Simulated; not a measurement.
# BH₃O (triplet): PBE0, B3LYP, r2SCAN0 over a scan of the distance B1–H4 along a hydrogen transfer, cc-pVDZ, part 2 of 3

Gaussian basis; cc-pVDZ, all electrons in the functionals.

## 10. PBE0, 1.526 Å

The input, in.yaml:

```yaml
crystal:
  periodic: [false, false, false]
  atoms:
    - {symbol: B, position_ang: [-1.360507, 0.000000, 0.000000]}
    - {symbol: H, position_ang: [-1.957240, 1.033571, 0.000000]}
    - {symbol: H, position_ang: [-1.957240, -1.033571, 0.000000]}
    - {symbol: H, position_ang: [0.165493, 0.000000, 0.000000]}
    - {symbol: O, position_ang: [1.155493, 0.000000, 0.000000]}
basis:
  gaussian: {orbitals: cc-pVDZ}
magnetization: {spin_polarized: true, initial_magnetization: 2}
hamiltonian: {xc: {name: PBE0}}
output: {forces: true, orbitals: {seedname: orbitals}}
```

On the command line:

```console
> dft run in.yaml --threads 1 --pin off --events-out ev --progress --plain --max-ram 2393MiB
```

The program printed:

```text
Functional definition: PBE0
  name "PBE0"
  cite "Adamo & Barone, J. Chem. Phys. 110, 6158 (1999) doi:10.1063/1.478522"
  cite "Perdew, Burke & Ernzerhof, Phys. Rev. Lett. 77, 3865 (1996) doi:10.1103/PhysRevLett.77.3865"
  parent pbe
  parameter a = 0.25
  parameter kappa = 0.804
  parameter beta = 0.06672455060314922
  exchange = (1 - a)*pbe_x(kappa = kappa, mu = beta*pi^2/3) + a*exact_x
  correlation = pbe_c(beta = beta)
388 factors; integrals over basis functions are off by at most 1.4e-3 eV
mean field evaluation 1: about -2762.0556 eV, gradient 1.5e1 eV
mean field evaluation 2: about -2761.8957 eV, gradient 1.6e1 eV
mean field evaluation 4: about -2762.9502 eV, gradient 4.8e-1 eV
mean field evaluation 8: about -2762.9503 eV, gradient 2.1e-2 eV
mean field evaluation 16: about -2762.9503 eV, gradient 7.1e-6 eV
mean field -2762.95031954 eV, -101.5365514479 hartree, gradient 7.1e-6 eV, S^2 2.005544; 1 other end points of the search recorded, 0 dependent functions left out
the calculation of the forces begins
reference -2762.95033815 eV, -101.5365521319 hartree; 9, 7 occupied and 34, 36 virtual orbitals, 388 factors
Total energy: -2762.95033815 eV, -101.5365521319 hartree
Atom 0 at    -1.360507     0.000000     0.000000 Å, force    -1.444329    -0.000000     0.000000 eV/Å
Atom 1 at    -1.957240     1.033571     0.000000 Å, force     0.140543     0.453723    -0.000000 eV/Å
Atom 2 at    -1.957240    -1.033571     0.000000 Å, force     0.140543    -0.453723    -0.000000 eV/Å
Atom 3 at     0.165493     0.000000     0.000000 Å, force    -1.766607     0.000000    -0.000000 eV/Å
Atom 4 at     1.155493     0.000000     0.000000 Å, force     2.929850     0.000000    -0.000000 eV/Å
Dipole moment:    -0.388825    -0.000000    -0.000000 e Å
```

Wall time 2 s (1 thread of Arm Neoverse V2, shared host).

From the report: ⟨S²⟩ of the determinant 2.006 (pure triplet: 2.00).

From 1.194 Å: +4.2 kJ/mol.

Orbitals, density, ELF and potential are computed afterwards from the orbital file.

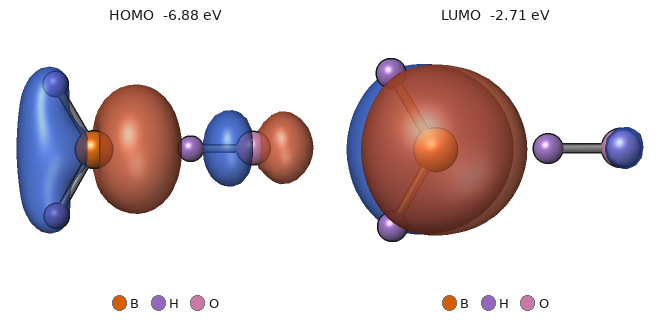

PBE0/cc-pVDZ orbitals (alpha spin) near the gap, drawn at the value that encloses 70 % of each; the two colours are the two signs.

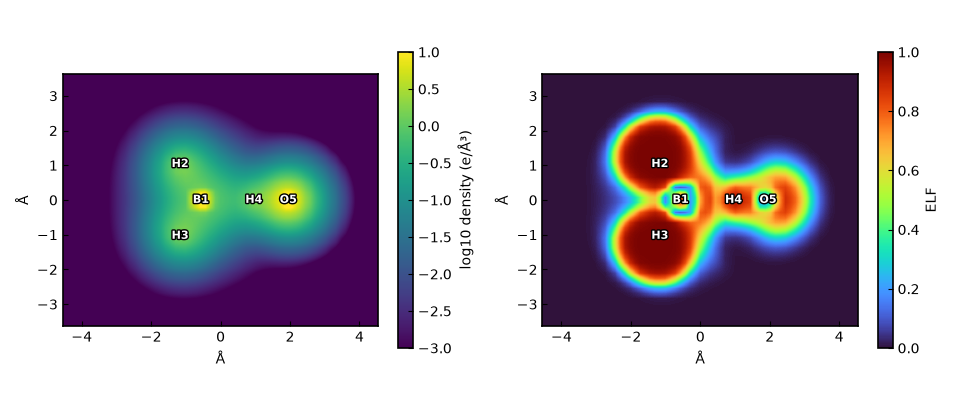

Density (left) and ELF (right) in a plane through or near 5 of the atoms.

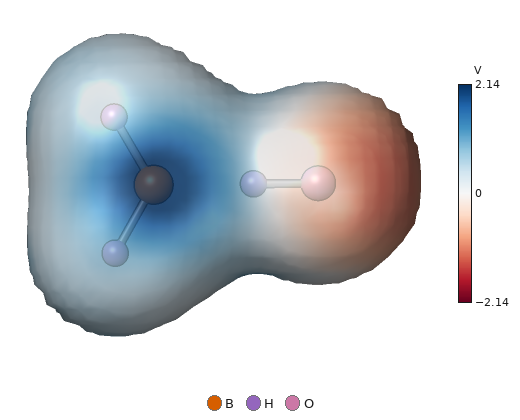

Electrostatic potential on the surface of density 0.002 e/bohr³; red is low, blue high. It runs from -1.25 V near O5 to 2.14 V near B1.

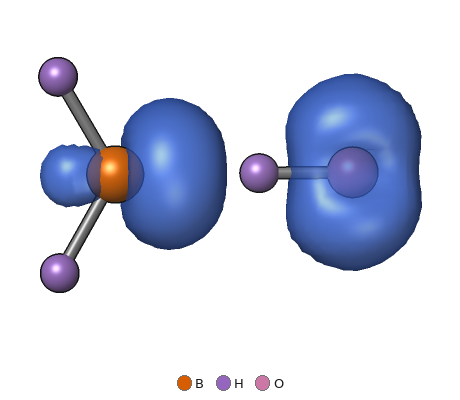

Spin density at ±0.1 e/Å³ (alpha excess blue, beta excess red).

## 11. B3LYP, 1.110 Å

The input, in.yaml:

```yaml
crystal:
  periodic: [false, false, false]
  atoms:
    - {symbol: B, position_ang: [-1.346453, 0.000000, 0.000000]}
    - {symbol: H, position_ang: [-1.943186, 1.033571, 0.000000]}
    - {symbol: H, position_ang: [-1.943186, -1.033571, 0.000000]}
    - {symbol: H, position_ang: [-0.236453, 0.000000, 0.000000]}
    - {symbol: O, position_ang: [1.169547, 0.000000, 0.000000]}
basis:
  gaussian: {orbitals: cc-pVDZ}
magnetization: {spin_polarized: true, initial_magnetization: 2}
hamiltonian: {xc: {name: B3LYP}}
```

Launched as before.

The program printed, cut to the lines that bear on the results:

```text
Functional definition: B3LYP
  name "B3LYP"
  cite "Stephens, Devlin, Chabalowski & Frisch, J. Phys. Chem. 98, 11623 (1994) doi:10.1021/j100096a001"
  cite "Becke, Phys. Rev. A 38, 3098 (1988) doi:10.1103/PhysRevA.38.3098"
  cite "Lee, Yang & Parr, Phys. Rev. B 37, 785 (1988) doi:10.1103/PhysRevB.37.785"
  cite "Vosko, Wilk & Nusair, Can. J. Phys. 58, 1200 (1980) doi:10.1139/p80-159"
[...]
463 factors; their error is unknown
[...]
mean field -2766.40296879 eV, -101.6634339679 hartree, gradient 9.8e-6 eV, S^2 2.005237; 2 other end points of the search recorded, 0 dependent functions left out
reference -2766.40314392 eV, -101.6634404036 hartree; 9, 7 occupied and 34, 36 virtual orbitals, 463 factors
Total energy: -2766.40314392 eV, -101.6634404036 hartree
```

Run time: 1.6 s. Hardware: 1 thread of Arm Neoverse V2, shared host.

From the report: ⟨S²⟩ of the determinant 2.005 (pure triplet: 2.00).

## 12. B3LYP, 1.194 Å

The input, in.yaml:

```yaml
crystal:
  periodic: [false, false, false]
  atoms:
    - {symbol: B, position_ang: [-1.349272, 0.000000, 0.000000]}
    - {symbol: H, position_ang: [-1.946006, 1.033571, 0.000000]}
    - {symbol: H, position_ang: [-1.946006, -1.033571, 0.000000]}
    - {symbol: H, position_ang: [-0.155807, 0.000000, 0.000000]}
    - {symbol: O, position_ang: [1.166728, 0.000000, 0.000000]}
basis:
  gaussian: {orbitals: cc-pVDZ}
magnetization: {spin_polarized: true, initial_magnetization: 2}
hamiltonian: {xc: {name: B3LYP}}
```

Launched as before.

The program printed, cut to the lines that bear on the results:

```text
Functional definition: B3LYP
  name "B3LYP"
  cite "Stephens, Devlin, Chabalowski & Frisch, J. Phys. Chem. 98, 11623 (1994) doi:10.1021/j100096a001"
  cite "Becke, Phys. Rev. A 38, 3098 (1988) doi:10.1103/PhysRevA.38.3098"
  cite "Lee, Yang & Parr, Phys. Rev. B 37, 785 (1988) doi:10.1103/PhysRevB.37.785"
  cite "Vosko, Wilk & Nusair, Can. J. Phys. 58, 1200 (1980) doi:10.1139/p80-159"
[...]
463 factors; their error is unknown
[...]
mean field -2766.54327292 eV, -101.6685900496 hartree, gradient 6.8e-7 eV, S^2 2.006197; 1 other end points of the search recorded, 0 dependent functions left out
reference -2766.54344687 eV, -101.6685964420 hartree; 9, 7 occupied and 34, 36 virtual orbitals, 463 factors
Total energy: -2766.54344687 eV, -101.6685964420 hartree
```

Wall time 1.6 s (1 thread of Arm Neoverse V2, shared host).

From the report: ⟨S²⟩ of the determinant 2.006 (pure triplet: 2.00).

## 13. B3LYP, 1.241 Å

The input, in.yaml:

```yaml
crystal:
  periodic: [false, false, false]
  atoms:
    - {symbol: B, position_ang: [-1.350878, 0.000000, 0.000000]}
    - {symbol: H, position_ang: [-1.947612, 1.033571, 0.000000]}
    - {symbol: H, position_ang: [-1.947612, -1.033571, 0.000000]}
    - {symbol: H, position_ang: [-0.109878, 0.000000, 0.000000]}
    - {symbol: O, position_ang: [1.165122, 0.000000, 0.000000]}
basis:
  gaussian: {orbitals: cc-pVDZ}
magnetization: {spin_polarized: true, initial_magnetization: 2}
hamiltonian: {xc: {name: B3LYP}}
```

The command is unchanged.

The program printed, cut to the lines that bear on the results:

```text
Functional definition: B3LYP
  name "B3LYP"
  cite "Stephens, Devlin, Chabalowski & Frisch, J. Phys. Chem. 98, 11623 (1994) doi:10.1021/j100096a001"
  cite "Becke, Phys. Rev. A 38, 3098 (1988) doi:10.1103/PhysRevA.38.3098"
  cite "Lee, Yang & Parr, Phys. Rev. B 37, 785 (1988) doi:10.1103/PhysRevB.37.785"
  cite "Vosko, Wilk & Nusair, Can. J. Phys. 58, 1200 (1980) doi:10.1139/p80-159"
[...]
463 factors; their error is unknown
[...]
mean field -2766.56596135 eV, -101.6694238338 hartree, gradient 8.7e-6 eV, S^2 2.006721; 1 other end points of the search recorded, 0 dependent functions left out
reference -2766.56613486 eV, -101.6694302101 hartree; 9, 7 occupied and 34, 36 virtual orbitals, 463 factors
Total energy: -2766.56613486 eV, -101.6694302101 hartree
```

Run time: 1.7 s. Hardware: 1 thread of Arm Neoverse V2, shared host.

From the report: ⟨S²⟩ of the determinant 2.007 (pure triplet: 2.00).

From 1.194 Å: -2.2 kJ/mol.

## 14. B3LYP, 1.288 Å

The input, in.yaml:

```yaml
crystal:
  periodic: [false, false, false]
  atoms:
    - {symbol: B, position_ang: [-1.352466, 0.000000, 0.000000]}
    - {symbol: H, position_ang: [-1.949200, 1.033571, 0.000000]}
    - {symbol: H, position_ang: [-1.949200, -1.033571, 0.000000]}
    - {symbol: H, position_ang: [-0.064466, 0.000000, 0.000000]}
    - {symbol: O, position_ang: [1.163534, 0.000000, 0.000000]}
basis:
  gaussian: {orbitals: cc-pVDZ}
magnetization: {spin_polarized: true, initial_magnetization: 2}
hamiltonian: {xc: {name: B3LYP}}
```

The command is unchanged.

The program printed, cut to the lines that bear on the results:

```text
Functional definition: B3LYP
  name "B3LYP"
  cite "Stephens, Devlin, Chabalowski & Frisch, J. Phys. Chem. 98, 11623 (1994) doi:10.1021/j100096a001"
  cite "Becke, Phys. Rev. A 38, 3098 (1988) doi:10.1103/PhysRevA.38.3098"
  cite "Lee, Yang & Parr, Phys. Rev. B 37, 785 (1988) doi:10.1103/PhysRevB.37.785"
  cite "Vosko, Wilk & Nusair, Can. J. Phys. 58, 1200 (1980) doi:10.1139/p80-159"
[...]
463 factors; their error is unknown
[...]
mean field -2766.56771766 eV, -101.6694883771 hartree, gradient 7.0e-6 eV, S^2 2.007095; 1 other end points of the search recorded, 0 dependent functions left out
reference -2766.56789090 eV, -101.6694947436 hartree; 9, 7 occupied and 34, 36 virtual orbitals, 463 factors
Total energy: -2766.56789090 eV, -101.6694947436 hartree
```

Run time: 1.7 s. Hardware: 1 thread of Arm Neoverse V2, shared host.

From the report: ⟨S²⟩ of the determinant 2.007 (pure triplet: 2.00).

From 1.194 Å: -2.4 kJ/mol.

## 15. B3LYP, 1.336 Å

The input, in.yaml:

```yaml
crystal:
  periodic: [false, false, false]
  atoms:
    - {symbol: B, position_ang: [-1.354088, 0.000000, 0.000000]}
    - {symbol: H, position_ang: [-1.950821, 1.033571, 0.000000]}
    - {symbol: H, position_ang: [-1.950821, -1.033571, 0.000000]}
    - {symbol: H, position_ang: [-0.018088, 0.000000, 0.000000]}
    - {symbol: O, position_ang: [1.161912, 0.000000, 0.000000]}
basis:
  gaussian: {orbitals: cc-pVDZ}
magnetization: {spin_polarized: true, initial_magnetization: 2}
hamiltonian: {xc: {name: B3LYP}}
```

The command is unchanged.

The program printed, cut to the lines that bear on the results:

```text
Functional definition: B3LYP
  name "B3LYP"
  cite "Stephens, Devlin, Chabalowski & Frisch, J. Phys. Chem. 98, 11623 (1994) doi:10.1021/j100096a001"
  cite "Becke, Phys. Rev. A 38, 3098 (1988) doi:10.1103/PhysRevA.38.3098"
  cite "Lee, Yang & Parr, Phys. Rev. B 37, 785 (1988) doi:10.1103/PhysRevB.37.785"
  cite "Vosko, Wilk & Nusair, Can. J. Phys. 58, 1200 (1980) doi:10.1139/p80-159"
[...]
463 factors; their error is unknown
[...]
mean field -2766.55995322 eV, -101.6692030392 hartree, gradient 8.2e-6 eV, S^2 2.007209; 1 other end points of the search recorded, 0 dependent functions left out
reference -2766.56012634 eV, -101.6692094011 hartree; 9, 7 occupied and 34, 36 virtual orbitals, 463 factors
Total energy: -2766.56012634 eV, -101.6692094011 hartree
```

Wall time 1.7 s (1 thread of Arm Neoverse V2, shared host).

From the report: ⟨S²⟩ of the determinant 2.007 (pure triplet: 2.00).

From 1.194 Å: -1.6 kJ/mol.

## 16. B3LYP, 1.383 Å

The input, in.yaml:

```yaml
crystal:
  periodic: [false, false, false]
  atoms:
    - {symbol: B, position_ang: [-1.355676, 0.000000, 0.000000]}
    - {symbol: H, position_ang: [-1.952409, 1.033571, 0.000000]}
    - {symbol: H, position_ang: [-1.952409, -1.033571, 0.000000]}
    - {symbol: H, position_ang: [0.027324, 0.000000, 0.000000]}
    - {symbol: O, position_ang: [1.160324, 0.000000, 0.000000]}
basis:
  gaussian: {orbitals: cc-pVDZ}
magnetization: {spin_polarized: true, initial_magnetization: 2}
hamiltonian: {xc: {name: B3LYP}}
```

The command is unchanged.

The program printed, cut to the lines that bear on the results:

```text
Functional definition: B3LYP
  name "B3LYP"
  cite "Stephens, Devlin, Chabalowski & Frisch, J. Phys. Chem. 98, 11623 (1994) doi:10.1021/j100096a001"
  cite "Becke, Phys. Rev. A 38, 3098 (1988) doi:10.1103/PhysRevA.38.3098"
  cite "Lee, Yang & Parr, Phys. Rev. B 37, 785 (1988) doi:10.1103/PhysRevB.37.785"
  cite "Vosko, Wilk & Nusair, Can. J. Phys. 58, 1200 (1980) doi:10.1139/p80-159"
[...]
463 factors; their error is unknown
[...]
mean field -2766.54886929 eV, -101.6687957123 hartree, gradient 8.0e-7 eV, S^2 2.006988; 1 other end points of the search recorded, 0 dependent functions left out
reference -2766.54904238 eV, -101.6688020731 hartree; 9, 7 occupied and 34, 36 virtual orbitals, 463 factors
Total energy: -2766.54904238 eV, -101.6688020731 hartree
```

It took 1.7 s on 1 thread of Arm Neoverse V2, shared host.

From the report: ⟨S²⟩ of the determinant 2.007 (pure triplet: 2.00).

From 1.194 Å: -0.5 kJ/mol.

## 17. B3LYP, 1.431 Å

The input, in.yaml:

```yaml
crystal:
  periodic: [false, false, false]
  atoms:
    - {symbol: B, position_ang: [-1.357297, 0.000000, 0.000000]}
    - {symbol: H, position_ang: [-1.954031, 1.033571, 0.000000]}
    - {symbol: H, position_ang: [-1.954031, -1.033571, 0.000000]}
    - {symbol: H, position_ang: [0.073703, 0.000000, 0.000000]}
    - {symbol: O, position_ang: [1.158703, 0.000000, 0.000000]}
basis:
  gaussian: {orbitals: cc-pVDZ}
magnetization: {spin_polarized: true, initial_magnetization: 2}
hamiltonian: {xc: {name: B3LYP}}
```

Launched as before.

The program printed, cut to the lines that bear on the results:

```text
Functional definition: B3LYP
  name "B3LYP"
  cite "Stephens, Devlin, Chabalowski & Frisch, J. Phys. Chem. 98, 11623 (1994) doi:10.1021/j100096a001"
  cite "Becke, Phys. Rev. A 38, 3098 (1988) doi:10.1103/PhysRevA.38.3098"
  cite "Lee, Yang & Parr, Phys. Rev. B 37, 785 (1988) doi:10.1103/PhysRevB.37.785"
  cite "Vosko, Wilk & Nusair, Can. J. Phys. 58, 1200 (1980) doi:10.1139/p80-159"
[...]
463 factors; their error is unknown
[...]
mean field -2766.53268779 eV, -101.6682010531 hartree, gradient 8.6e-7 eV, S^2 2.006450; 1 other end points of the search recorded, 0 dependent functions left out
reference -2766.53286089 eV, -101.6682074145 hartree; 9, 7 occupied and 34, 36 virtual orbitals, 463 factors
Total energy: -2766.53286089 eV, -101.6682074145 hartree
```

Run time: 1.7 s. Hardware: 1 thread of Arm Neoverse V2, shared host.

From the report: ⟨S²⟩ of the determinant 2.006 (pure triplet: 2.00).

From 1.194 Å: +1.0 kJ/mol.

## 18. B3LYP, 1.478 Å

The input, in.yaml:

```yaml
crystal:
  periodic: [false, false, false]
  atoms:
    - {symbol: B, position_ang: [-1.358885, 0.000000, 0.000000]}
    - {symbol: H, position_ang: [-1.955619, 1.033571, 0.000000]}
    - {symbol: H, position_ang: [-1.955619, -1.033571, 0.000000]}
    - {symbol: H, position_ang: [0.119115, 0.000000, 0.000000]}
    - {symbol: O, position_ang: [1.157115, 0.000000, 0.000000]}
basis:
  gaussian: {orbitals: cc-pVDZ}
magnetization: {spin_polarized: true, initial_magnetization: 2}
hamiltonian: {xc: {name: B3LYP}}
```

The command is unchanged.

The program printed, cut to the lines that bear on the results:

```text
Functional definition: B3LYP
  name "B3LYP"
  cite "Stephens, Devlin, Chabalowski & Frisch, J. Phys. Chem. 98, 11623 (1994) doi:10.1021/j100096a001"
  cite "Becke, Phys. Rev. A 38, 3098 (1988) doi:10.1103/PhysRevA.38.3098"
  cite "Lee, Yang & Parr, Phys. Rev. B 37, 785 (1988) doi:10.1103/PhysRevB.37.785"
  cite "Vosko, Wilk & Nusair, Can. J. Phys. 58, 1200 (1980) doi:10.1139/p80-159"
[...]
463 factors; their error is unknown
[...]
mean field -2766.50221553 eV, -101.6670812181 hartree, gradient 8.5e-7 eV, S^2 2.005736; 1 other end points of the search recorded, 0 dependent functions left out
reference -2766.50238865 eV, -101.6670875802 hartree; 9, 7 occupied and 34, 36 virtual orbitals, 463 factors
Total energy: -2766.50238865 eV, -101.6670875802 hartree
```

Wall time 1.6 s (1 thread of Arm Neoverse V2, shared host).

From the report: ⟨S²⟩ of the determinant 2.006 (pure triplet: 2.00).

From 1.194 Å: +4.0 kJ/mol.

## 19. B3LYP, 1.526 Å

The input, in.yaml:

```yaml
crystal:
  periodic: [false, false, false]
  atoms:
    - {symbol: B, position_ang: [-1.360507, 0.000000, 0.000000]}
    - {symbol: H, position_ang: [-1.957240, 1.033571, 0.000000]}
    - {symbol: H, position_ang: [-1.957240, -1.033571, 0.000000]}
    - {symbol: H, position_ang: [0.165493, 0.000000, 0.000000]}
    - {symbol: O, position_ang: [1.155493, 0.000000, 0.000000]}
basis:
  gaussian: {orbitals: cc-pVDZ}
magnetization: {spin_polarized: true, initial_magnetization: 2}
hamiltonian: {xc: {name: B3LYP}}
```

The command is unchanged.

The program printed, cut to the lines that bear on the results:

```text
Functional definition: B3LYP
  name "B3LYP"
  cite "Stephens, Devlin, Chabalowski & Frisch, J. Phys. Chem. 98, 11623 (1994) doi:10.1021/j100096a001"
  cite "Becke, Phys. Rev. A 38, 3098 (1988) doi:10.1103/PhysRevA.38.3098"
  cite "Lee, Yang & Parr, Phys. Rev. B 37, 785 (1988) doi:10.1103/PhysRevB.37.785"
  cite "Vosko, Wilk & Nusair, Can. J. Phys. 58, 1200 (1980) doi:10.1139/p80-159"
[...]
463 factors; their error is unknown
[...]
mean field -2766.43606357 eV, -101.6646501785 hartree, gradient 5.3e-6 eV, S^2 2.004971; 1 other end points of the search recorded, 0 dependent functions left out
reference -2766.43623667 eV, -101.6646565397 hartree; 9, 7 occupied and 34, 36 virtual orbitals, 463 factors
Total energy: -2766.43623667 eV, -101.6646565397 hartree
```

It took 1.6 s on 1 thread of Arm Neoverse V2, shared host.

From the report: ⟨S²⟩ of the determinant 2.005 (pure triplet: 2.00).

From 1.194 Å: +10.3 kJ/mol.

## 20. r2SCAN0, 1.110 Å

The input, in.yaml:

```yaml
crystal:
  periodic: [false, false, false]
  atoms:
    - {symbol: B, position_ang: [-1.346453, 0.000000, 0.000000]}
    - {symbol: H, position_ang: [-1.943186, 1.033571, 0.000000]}
    - {symbol: H, position_ang: [-1.943186, -1.033571, 0.000000]}
    - {symbol: H, position_ang: [-0.236453, 0.000000, 0.000000]}
    - {symbol: O, position_ang: [1.169547, 0.000000, 0.000000]}
basis:
  gaussian: {orbitals: cc-pVDZ}
magnetization: {spin_polarized: true, initial_magnetization: 2}
hamiltonian: {xc: {name: r2SCAN0}}
```

The command is unchanged.

The program printed, cut to the lines that bear on the results:

```text
Functional definition: r2SCAN0
  name "r2SCAN0"
  cite "Bursch, Neugebauer, Ehlert & Grimme, J. Chem. Phys. 156, 134105 (2022) doi:10.1063/5.0086040"
  cite "Furness, Kaplan, Ning, Perdew & Sun, J. Phys. Chem. Lett. 11, 8208 (2020) doi:10.1021/acs.jpclett.0c02405"
  cite "Furness, Kaplan, Ning, Perdew & Sun, J. Phys. Chem. Lett. 11, 9248 (2020) doi:10.1021/acs.jpclett.0c03077"
  parent r2scan
[...]
463 factors; their error is unknown
[...]
mean field -2764.39557394 eV, -101.5896635678 hartree, gradient 4.5e-6 eV, S^2 2.008362; 2 other end points of the search recorded, 0 dependent functions left out
reference -2764.39557995 eV, -101.5896637887 hartree; 9, 7 occupied and 34, 36 virtual orbitals, 463 factors
Total energy: -2764.39557995 eV, -101.5896637887 hartree
```

Wall time 3.7 s (1 thread of Arm Neoverse V2, shared host).

From the report: ⟨S²⟩ of the determinant 2.008 (pure triplet: 2.00).

## 21. r2SCAN0, 1.194 Å

The input, in.yaml:

```yaml
crystal:
  periodic: [false, false, false]
  atoms:
    - {symbol: B, position_ang: [-1.349272, 0.000000, 0.000000]}
    - {symbol: H, position_ang: [-1.946006, 1.033571, 0.000000]}
    - {symbol: H, position_ang: [-1.946006, -1.033571, 0.000000]}
    - {symbol: H, position_ang: [-0.155807, 0.000000, 0.000000]}
    - {symbol: O, position_ang: [1.166728, 0.000000, 0.000000]}
basis:
  gaussian: {orbitals: cc-pVDZ}
magnetization: {spin_polarized: true, initial_magnetization: 2}
hamiltonian: {xc: {name: r2SCAN0}}
```

Same command.

The program printed, cut to the lines that bear on the results:

```text
Functional definition: r2SCAN0
  name "r2SCAN0"
  cite "Bursch, Neugebauer, Ehlert & Grimme, J. Chem. Phys. 156, 134105 (2022) doi:10.1063/5.0086040"
  cite "Furness, Kaplan, Ning, Perdew & Sun, J. Phys. Chem. Lett. 11, 8208 (2020) doi:10.1021/acs.jpclett.0c02405"
  cite "Furness, Kaplan, Ning, Perdew & Sun, J. Phys. Chem. Lett. 11, 9248 (2020) doi:10.1021/acs.jpclett.0c03077"
  parent r2scan
[...]
463 factors; their error is unknown
[...]
mean field -2764.53305581 eV, -101.5947159331 hartree, gradient 8.0e-6 eV, S^2 2.010389; 1 other end points of the search recorded, 0 dependent functions left out
reference -2764.53306183 eV, -101.5947161545 hartree; 9, 7 occupied and 34, 36 virtual orbitals, 463 factors
Total energy: -2764.53306183 eV, -101.5947161545 hartree
```

It took 3.1 s on 1 thread of Arm Neoverse V2, shared host.

From the report: ⟨S²⟩ of the determinant 2.010 (pure triplet: 2.00).

## 22. r2SCAN0, 1.241 Å

The input, in.yaml:

```yaml
crystal:
  periodic: [false, false, false]
  atoms:
    - {symbol: B, position_ang: [-1.350878, 0.000000, 0.000000]}
    - {symbol: H, position_ang: [-1.947612, 1.033571, 0.000000]}
    - {symbol: H, position_ang: [-1.947612, -1.033571, 0.000000]}
    - {symbol: H, position_ang: [-0.109878, 0.000000, 0.000000]}
    - {symbol: O, position_ang: [1.165122, 0.000000, 0.000000]}
basis:
  gaussian: {orbitals: cc-pVDZ}
magnetization: {spin_polarized: true, initial_magnetization: 2}
hamiltonian: {xc: {name: r2SCAN0}}
```

Same command.

The program printed, cut to the lines that bear on the results:

```text
Functional definition: r2SCAN0
  name "r2SCAN0"
  cite "Bursch, Neugebauer, Ehlert & Grimme, J. Chem. Phys. 156, 134105 (2022) doi:10.1063/5.0086040"
  cite "Furness, Kaplan, Ning, Perdew & Sun, J. Phys. Chem. Lett. 11, 8208 (2020) doi:10.1021/acs.jpclett.0c02405"
  cite "Furness, Kaplan, Ning, Perdew & Sun, J. Phys. Chem. Lett. 11, 9248 (2020) doi:10.1021/acs.jpclett.0c03077"
  parent r2scan
[...]
463 factors; their error is unknown
[...]
mean field -2764.55672962 eV, -101.5955859296 hartree, gradient 5.4e-6 eV, S^2 2.011492; 1 other end points of the search recorded, 0 dependent functions left out
reference -2764.55673566 eV, -101.5955861515 hartree; 9, 7 occupied and 34, 36 virtual orbitals, 463 factors
Total energy: -2764.55673566 eV, -101.5955861515 hartree
```

Run time: 3 s. Hardware: 1 thread of Arm Neoverse V2, shared host.

From the report: ⟨S²⟩ of the determinant 2.011 (pure triplet: 2.00).

From 1.194 Å: -2.3 kJ/mol.

[end of part 2 of 3]
